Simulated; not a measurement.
# Atoms in Lu₂Te₃

Lu₂Te₃, orthorhombic, space group Fddd (No. 70), a = 8.586 Å, b = 12.106 Å and c = 25.649 Å. The picture shows the structure after relaxing cell and atoms with r²SCAN.

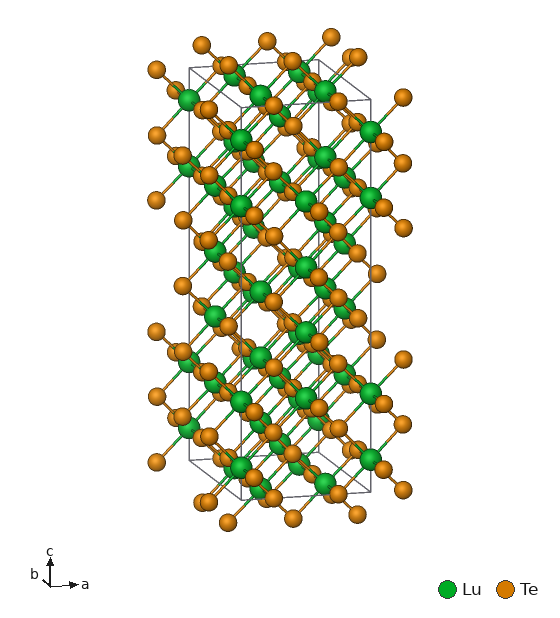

Thin lines mark the conventional cell. Atoms beyond the cell are drawn where they complete the neighbours of those inside.

Each Lu has six Te neighbours, 3.01–3.04 Å away, at the corners of an octahedron. The LuTe₆ octahedra share edges and corners with one another. Each Te is bound to four Lu. The bonds link all atoms into one three-dimensional net.

With 16 formula units in a cell of 2665.9 Å³ the density is 7.30 g/cm³. The run says nothing on whether this crystal structure is the stable one.

Measured cost: 8.4 min on 4 threads of Arm Neoverse V2, shared host (cell relaxation, r2SCAN, Lu2Te3, 20 atoms, k-mesh 4×4×4, cutoff 500 eV).
